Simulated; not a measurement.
**Te: a line through an energy map**

One line of a two-coordinate grid on Te (R-3m, No. 166; 1 atom in the cell): normal strain along z is varied, at engineering shear strain xz = 0.0 %.

Program: an electronic-structure code. Level of theory: DFT PBEsol, scalar-relativistic, plane waves, PAW. These are calculated values, not measurements.

## (1) Starting point

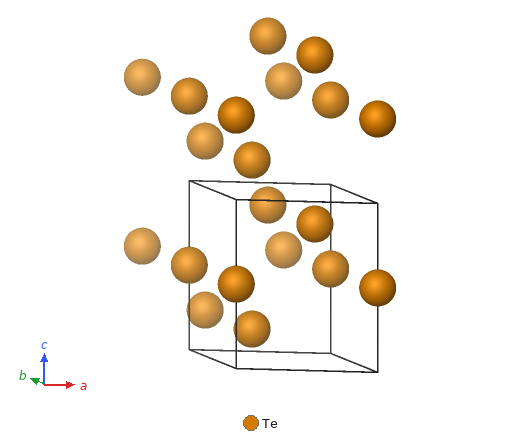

Start, viewed slightly off an axis; tellurium orange. 1×2×2 cells are drawn. The cell drawn here is the conventional one.

As a file:

```
CELL_PARAMETERS angstrom
2.25061 1.29939 1.77682
-2.25061 1.29939 1.77682
0.00000 -2.59878 1.77682
ATOMIC_POSITIONS crystal
Te 0.50000 0.50000 0.50000
```

It goes back to an entry of the Materials Project, which need not be the stable form.

This cell was relaxed beforehand with the same method: volume 31.18 Å³/atom, gap on the mesh none (metal).

## (2) What is varied

The energy is mapped over two homogeneous strains (x along [1 0 0], y along [1 2 0], z along [0 0 1] of the conventional cell).

- engineering shear strain xz: 7 values from −14.0 to 14.0 %
- normal strain along z: 7 values from −7.00 to 7.00 %

Nothing else is relaxed (symmetry fixes all fractional coordinates). Energies count from the relaxed crystal. Points are written as (first, second).

## (3) The run at (0.0 %, −7.00 %)

File input.yaml:

```yaml
crystal:
  lattice:
    - [2.2506127899, 1.2993919001, 1.6524406802]
    - [-2.2506127899, 1.2993919001, 1.6524406802]
    - [0.0, -2.5987838001, 1.6524406803]
  atoms:
    - { symbol: Te, position: [0.5, 0.5, 0.5] }
basis:
  ecutwfc: 420
kpoints:
  mp_grid: { grid: [15, 15, 15] }
hamiltonian:
  xc: pbesol
  pseudopotentials: { kind: paw }
scf:
  occupations: { method: gaussian, width: 0.15 }
output:
  forces: true
  stress: true
  eigenvalues: true
```

On the command line:

```bash
dft run input.yaml --threads 1 --pin off --max-ram 2048MiB --backend cpu --events-out ev --progress --plain --runs-dir out
```

What it wrote, shortened:

```text
Warning: RAYON_NUM_THREADS=1 ignored (pool sized by the plan → 1); use --threads N
[...]
Pseudopotentials: kind: paw
Pseudopotential: Te, paw, valence charge 16, recommended cutoff 420 eV (normal), Te.paw
Functional definition: PBEsol
[...]
Crystal: 1 atoms, lattice volume = 28.995 Å³
Basis set: ecut = 420 eV, 545 PW (Γ), exchange–correlation on 48×48×48 points (8 copies of the dense FFT grid, shifted against one another)
Bands: 12, of which v1, the nominal top of the filled ones, is band 8 counted from 1 (7 counted from 0)
Symmetry: 12 space group operations
Space group: R-3m (ITA 166), of the structure as read, at distance tolerance 3.1e-5 Å
k-points: 344 of 3375
[...]
SCF iter   1: F=—  HF=-6901.471549 eV  |F-HF|=—  |Δ(HF+E_count)|=         —  Δρ=1.71e-3  dr2=2.90e-4  ethr=1.77e-3  ⟨swp⟩=5.1  Hψ=24841  notcnv=0
[...]
SCF iter   6: F=-6901.470682 eV  HF=-6901.470682 eV  |F-HF|=2.17e-8  |Δ(HF+E_count)|=   2.66e-8  Δρ=8.84e-6  dr2=1.39e-8  ethr=1.18e-10  ⟨swp⟩=4.0  Hψ=18873  notcnv=0
[...]
SCF converged after 6 iterations
Free energy (F): -6901.470682 eV
[...]
E sigma→0 (E₀):  -6901.468136 eV
Entropy (-TS):   -0.005093 eV (-5.093 meV/atom)
Fermi energy:    11.189436 eV
[...]
--- Forces (eV/Å), atoms counted from 1 ---
  atom   1  Te     0.00000000    -0.00000000     0.00000000
[...]
--- Stress (GPa, compression-positive) ---
        4.768139      -0.000000       0.000000
       -0.000000       4.768139      -0.000000
        0.000000      -0.000000       4.064752
  P = ⅓ Tr σ = 4.5337 GPa (45.337 kbar)
--- Band table (eV; the first three rows and the last of 344) ---
  k-point 0: bands = ["-26.3082", "-26.3082", "-26.2181", "-26.2181", "-26.1967", "-3.3545", "12.2842", "12.7719", "12.7719", "17.3432", "17.3432", "18.1185"]
[...]
```

Wall time 11 s (1 thread of Arm Neoverse N1, shared host); peak memory 0.37 GiB.

Energy on the map's scale: 28 meV/atom.

## (4) Point (0.0 %, −4.67 %)

Changes to input.yaml since step 3:

```diff
@@ -2,5 +2,5 @@
   lattice:
-    - [2.2506127899, 1.2993919001, 1.6524406802]
-    - [-2.2506127899, 1.2993919001, 1.6524406802]
-    - [0.0, -2.5987838001, 1.6524406803]
+    - [2.2506127899, 1.2993919001, 1.6938405381]
+    - [-2.2506127899, 1.2993919001, 1.6938405381]
+    - [0.0, -2.5987838001, 1.6938405382]
   atoms:
```

On the command line:

```bash
dft run input.yaml --threads 1 --pin off --max-ram 2048MiB --backend cpu --events-out ev --progress --plain --runs-dir out
```

What it wrote, shortened:

```text
[...]
SCF converged after 6 iterations
Free energy (F): -6901.486090 eV
[...]
E sigma→0 (E₀):  -6901.483769 eV
Entropy (-TS):   -0.004643 eV (-4.643 meV/atom)
Fermi energy:    10.772735 eV
[...]
--- Forces (eV/Å), atoms counted from 1 ---
  atom   1  Te     0.00000000     0.00000000     0.00000000
[...]
--- Stress (GPa, compression-positive) ---
        2.960327       0.000000       0.000000
        0.000000       2.960327      -0.000000
        0.000000      -0.000000       2.706459
  P = ⅓ Tr σ = 2.8757 GPa (28.757 kbar)
--- Band table (eV; the first three rows and the last of 344) ---
  k-point 0: bands = ["-26.6870", "-26.6870", "-26.6048", "-26.6048", "-26.5874", "-3.5803", "11.8787", "12.2490", "12.2490", "16.8972", "16.8972", "17.5548"]
[...]
```

Run time: 12 s. Hardware: 1 thread of Arm Neoverse N1, shared host; peak memory 0.38 GiB.

That is 12 meV/atom from the zero.

## (5) Point (0.0 %, −2.33 %)

File input.yaml:

```yaml
crystal:
  lattice:
    - [2.2506127899, 1.2993919001, 1.7354180778]
    - [-2.2506127899, 1.2993919001, 1.7354180778]
    - [0.0, -2.5987838001, 1.7354180779]
  atoms:
    - { symbol: Te, position: [0.5, 0.5, 0.5] }
basis:
  ecutwfc: 420
kpoints:
  mp_grid: { grid: [15, 15, 15] }
hamiltonian:
  xc: pbesol
  pseudopotentials: { kind: paw }
scf:
  occupations: { method: gaussian, width: 0.15 }
output:
  forces: true
  stress: true
  eigenvalues: true
  write_density: true
  write_potential: true
  elf: true
  volumetric_format: npy
```

On the command line:

```bash
dft run input.yaml --threads 1 --pin off --max-ram 2048MiB --backend cpu --events-out ev --progress --plain --runs-dir out
```

What it wrote, shortened:

```text
Warning: RAYON_NUM_THREADS=1 ignored (pool sized by the plan → 1); use --threads N
[...]
Pseudopotentials: kind: paw
Pseudopotential: Te, paw, valence charge 16, recommended cutoff 420 eV (normal), Te.paw
Functional definition: PBEsol
[...]
Crystal: 1 atoms, lattice volume = 30.451 Å³
Basis set: ecut = 420 eV, 599 PW (Γ), exchange–correlation on 48×48×48 points (8 copies of the dense FFT grid, shifted against one another)
Bands: 12, of which v1, the nominal top of the filled ones, is band 8 counted from 1 (7 counted from 0)
Symmetry: 12 space group operations
Space group: R-3m (ITA 166), of the structure as read, at distance tolerance 3.1e-5 Å
k-points: 344 of 3375
[...]
SCF iter   1: F=—  HF=-6901.496124 eV  |F-HF|=—  |Δ(HF+E_count)|=         —  Δρ=1.75e-3  dr2=3.22e-4  ethr=1.77e-3  ⟨swp⟩=5.2  Hψ=24848  notcnv=0
[...]
SCF iter   6: F=-6901.495248 eV  HF=-6901.495248 eV  |F-HF|=2.25e-9  |Δ(HF+E_count)|=   6.35e-9  Δρ=2.42e-6  dr2=2.05e-9  ethr=1.68e-10  ⟨swp⟩=7.0  Hψ=27189  notcnv=0
[...]
SCF converged after 6 iterations
Free energy (F): -6901.495248 eV
[...]
E sigma→0 (E₀):  -6901.492828 eV
Entropy (-TS):   -0.004841 eV (-4.841 meV/atom)
Fermi energy:    10.368147 eV
[...]
--- Forces (eV/Å), atoms counted from 1 ---
  atom   1  Te    -0.00000000     0.00000000    -0.00000000
[...]
--- Stress (GPa, compression-positive) ---
        1.380379      -0.000000       0.000000
        0.000000       1.380379      -0.000000
        0.000000      -0.000000       1.332632
  P = ⅓ Tr σ = 1.3645 GPa (13.645 kbar)
--- Band table (eV; the first three rows and the last of 344) ---
  k-point 0: bands = ["-27.0514", "-27.0514", "-26.9762", "-26.9762", "-26.9633", "-3.7967", "11.4957", "11.7526", "11.7526", "16.4800", "16.4800", "17.0198"]
[...]
```

Wall time 16 s (1 thread of Arm Neoverse N1, shared host); peak memory 0.38 GiB.

The maps below are laid out on this run's own conventional cell (a, b, c = 4.501, 4.501, 5.206 Å).

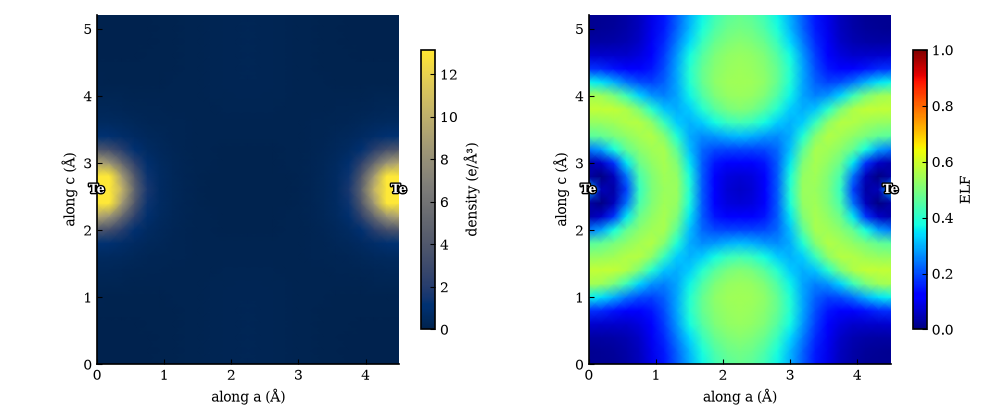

Density (left) and ELF (right) in a lattice plane of the grid's cell (edges 4.50 and 5.21 Å, at 0.000 of the third edge), which holds Te. Only atoms in the plane are labelled; the density scale stops at 13.14 e/Å³. Both are smooth fields of the valence electrons: close to the nuclei they are not physical.

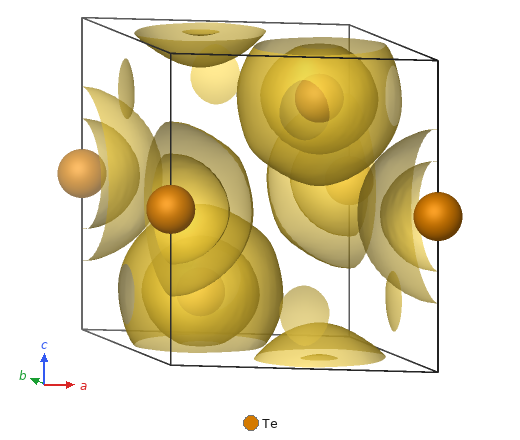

Surface of ELF = 0.51, drawn in one cell.

Maxima of ELF outside the ion cores: 0.59 beside Te, off the lines to its neighbours, 1.3 Å from Te; 0.57 on the Te–Te line, 1.2 Å from Te.

That is 3.1 meV/atom from the zero.

## (6) Grid point (0.0 %, 2.33 %)

File input.yaml:

```yaml
crystal:
  lattice:
    - [2.2506127899, 1.2993919001, 1.8182177936]
    - [-2.2506127899, 1.2993919001, 1.8182177936]
    - [0.0, -2.5987838001, 1.8182177937]
  atoms:
    - { symbol: Te, position: [0.5, 0.5, 0.5] }
basis:
  ecutwfc: 420
kpoints:
  mp_grid: { grid: [15, 15, 15] }
hamiltonian:
  xc: pbesol
  pseudopotentials: { kind: paw }
scf:
  occupations: { method: gaussian, width: 0.15 }
output:
  forces: true
  stress: true
  eigenvalues: true
```

On the command line:

```bash
dft run input.yaml --threads 1 --pin off --max-ram 2048MiB --backend cpu --events-out ev --progress --plain --runs-dir out
```

What it wrote, shortened:

```text
Warning: RAYON_NUM_THREADS=1 ignored (pool sized by the plan → 1); use --threads N
[...]
Pseudopotentials: kind: paw
Pseudopotential: Te, paw, valence charge 16, recommended cutoff 420 eV (normal), Te.paw
Functional definition: PBEsol
[...]
Crystal: 1 atoms, lattice volume = 31.903 Å³
Basis set: ecut = 420 eV, 619 PW (Γ), exchange–correlation on 48×48×48 points (8 copies of the dense FFT grid, shifted against one another)
Bands: 12, of which v1, the nominal top of the filled ones, is band 8 counted from 1 (7 counted from 0)
Symmetry: 12 space group operations
Space group: R-3m (ITA 166), of the structure as read, at distance tolerance 3.2e-5 Å
k-points: 344 of 3375
[...]
SCF iter   1: F=—  HF=-6901.496486 eV  |F-HF|=—  |Δ(HF+E_count)|=         —  Δρ=1.62e-3  dr2=3.09e-4  ethr=1.77e-3  ⟨swp⟩=5.2  Hψ=24822  notcnv=0
[...]
SCF iter   6: F=-6901.495628 eV  HF=-6901.495628 eV  |F-HF|=7.97e-10  |Δ(HF+E_count)|=   8.80e-9  Δρ=1.64e-6  dr2=9.94e-10  ethr=9.29e-11  ⟨swp⟩=3.2  Hψ=18090  notcnv=0
[...]
SCF converged after 6 iterations
Free energy (F): -6901.495628 eV
[...]
E sigma→0 (E₀):  -6901.492736 eV
Entropy (-TS):   -0.005784 eV (-5.784 meV/atom)
Fermi energy:    9.601818 eV
[...]
--- Forces (eV/Å), atoms counted from 1 ---
  atom   1  Te    -0.00000000    -0.00000000    -0.00000000
[...]
--- Stress (GPa, compression-positive) ---
       -1.233883       0.000000      -0.000000
        0.000000      -1.233883       0.000000
        0.000000       0.000000      -1.209989
  P = ⅓ Tr σ = -1.2259 GPa (-12.259 kbar)
--- Band table (eV; the first three rows and the last of 344) ---
  k-point 0: bands = ["-27.7343", "-27.7343", "-27.6703", "-27.6703", "-27.6677", "-4.1993", "10.7947", "10.8410", "10.8410", "15.7301", "15.7301", "16.0362"]
[...]
```

Run time: 12 s. Hardware: 1 thread of Arm Neoverse N1, shared host; peak memory 0.38 GiB.

On the map this point reads 2.7 meV/atom.

## (7) Grid point (0.0 %, 4.67 %)

Changes to input.yaml since step 6:

```diff
@@ -2,5 +2,5 @@
   lattice:
-    - [2.2506127899, 1.2993919001, 1.8182177936]
-    - [-2.2506127899, 1.2993919001, 1.8182177936]
-    - [0.0, -2.5987838001, 1.8182177937]
+    - [2.2506127899, 1.2993919001, 1.8597953333]
+    - [-2.2506127899, 1.2993919001, 1.8597953333]
+    - [0.0, -2.5987838001, 1.8597953334]
   atoms:
```

On the command line:

```bash
dft run input.yaml --threads 1 --pin off --max-ram 2048MiB --backend cpu --events-out ev --progress --plain --runs-dir out
```

What it wrote, shortened:

```text
[...]
SCF converged after 6 iterations
Free energy (F): -6901.487424 eV
[...]
E sigma→0 (E₀):  -6901.484475 eV
Entropy (-TS):   -0.005898 eV (-5.898 meV/atom)
Fermi energy:    9.233023 eV
[...]
--- Forces (eV/Å), atoms counted from 1 ---
  atom   1  Te     0.00000000     0.00000000    -0.00000000
[...]
--- Stress (GPa, compression-positive) ---
       -2.328853       0.000000       0.000000
        0.000000      -2.328853      -0.000000
        0.000000      -0.000000      -2.391151
  P = ⅓ Tr σ = -2.3496 GPa (-23.496 kbar)
--- Band table (eV; the first three rows and the last of 344) ---
  k-point 0: bands = ["-28.0577", "-28.0577", "-28.0009", "-27.9979", "-27.9979", "-4.3886", "10.4177", "10.4177", "10.4692", "15.3896", "15.3896", "15.5793"]
[...]
```

It took 12 s on 1 thread of Arm Neoverse N1, shared host; peak memory 0.39 GiB.

That is 11 meV/atom from the zero.

## (8) Grid point (0.0 %, 7.00 %)

Changes to input.yaml since step 7:

```diff
@@ -2,5 +2,5 @@
   lattice:
-    - [2.2506127899, 1.2993919001, 1.8597953333]
-    - [-2.2506127899, 1.2993919001, 1.8597953333]
-    - [0.0, -2.5987838001, 1.8597953334]
+    - [2.2506127899, 1.2993919001, 1.9011951912]
+    - [-2.2506127899, 1.2993919001, 1.9011951912]
+    - [0.0, -2.5987838001, 1.9011951913]
   atoms:
```

On the command line:

```bash
dft run input.yaml --threads 1 --pin off --max-ram 2048MiB --backend cpu --events-out ev --progress --plain --runs-dir out
```

What it wrote, shortened:

```text
Warning: RAYON_NUM_THREADS=1 ignored (pool sized by the plan → 1); use --threads N
[...]
Pseudopotentials: kind: paw
Pseudopotential: Te, paw, valence charge 16, recommended cutoff 420 eV (normal), Te.paw
Functional definition: PBEsol
[...]
Crystal: 1 atoms, lattice volume = 33.359 Å³
Basis set: ecut = 420 eV, 643 PW (Γ), exchange–correlation on 48×48×48 points (8 copies of the dense FFT grid, shifted against one another)
Bands: 12, of which v1, the nominal top of the filled ones, is band 8 counted from 1 (7 counted from 0)
Symmetry: 12 space group operations
Space group: R-3m (ITA 166), of the structure as read, at distance tolerance 3.2e-5 Å
k-points: 344 of 3375
[...]
SCF iter   1: F=—  HF=-6901.474795 eV  |F-HF|=—  |Δ(HF+E_count)|=         —  Δρ=1.52e-3  dr2=3.31e-4  ethr=1.77e-3  ⟨swp⟩=5.2  Hψ=24929  notcnv=0
[...]
SCF iter   6: F=-6901.473915 eV  HF=-6901.473915 eV  |F-HF|=4.55e-11  |Δ(HF+E_count)|=   2.07e-8  Δρ=1.36e-6  dr2=5.93e-10  ethr=9.87e-11  ⟨swp⟩=3.0  Hψ=15857  notcnv=0
[...]
SCF converged after 6 iterations
Free energy (F): -6901.473915 eV
[...]
E sigma→0 (E₀):  -6901.471020 eV
Entropy (-TS):   -0.005791 eV (-5.791 meV/atom)
Fermi energy:    8.877144 eV
[...]
--- Forces (eV/Å), atoms counted from 1 ---
  atom   1  Te    -0.00000000     0.00000000     0.00000000
[...]
--- Stress (GPa, compression-positive) ---
       -3.260448       0.000000       0.000000
        0.000000      -3.260448      -0.000000
        0.000000      -0.000000      -3.567673
  P = ⅓ Tr σ = -3.3629 GPa (-33.629 kbar)
--- Band table (eV; the first three rows and the last of 344) ---
  k-point 0: bands = ["-28.3679", "-28.3679", "-28.3201", "-28.3112", "-28.3112", "-4.5694", "10.0166", "10.0166", "10.1603", "15.0721", "15.0721", "15.1461"]
[...]
```

It took 12 s on 1 thread of Arm Neoverse N1, shared host; peak memory 0.39 GiB.

On the map this point reads 24 meV/atom.

## (9) Results

| normal strain along z (%) | step | energy (meV/atom) | slope (meV/atom per %) | pressure (GPa) |
| --- | --- | --- | --- | --- |
| −7.00 | 3 | 28 | −7.9 | 4.5 |
| −4.67 | 4 | 12 | −5.3 | 2.9 |
| −2.33 | 5 | 3.1 | −2.6 | 1.4 |
| 0.00 | – | 0 | −0.1 | 0.0 |
| 2.33 | 6 | 2.7 | 2.4 | −1.2 |
| 4.67 | 7 | 11 | 4.7 | −2.4 |
| 7.00 | 8 | 24 | 6.9 | −3.4 |

Energies count from the relaxed crystal. Rows without a step come from runs not printed here or follow by symmetry. Slopes come from the forces (and the stress, where the cell changes), not from differences of energies.

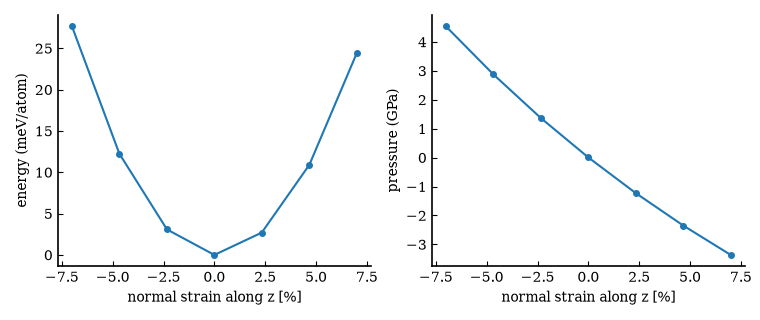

Energy and pressure along the line.

In words: The lowest point of the line is at 0.00 %, 0 meV/atom from the zero. A fit to energies and slopes at the lowest point and its two neighbours puts the minimum at 0.058 %, with a curvature of about 1.1 meV/atom per %². Divided by the reference volume, that is a stiffness of about 55 GPa for this pattern of strain. The highest point computed, at −7.00 %, lies 28 meV/atom above the lowest. This is one cut through a surface in two coordinates; it holds the lowest point sampled, which need not be a minimum. Spin-orbit coupling is left out for Te.
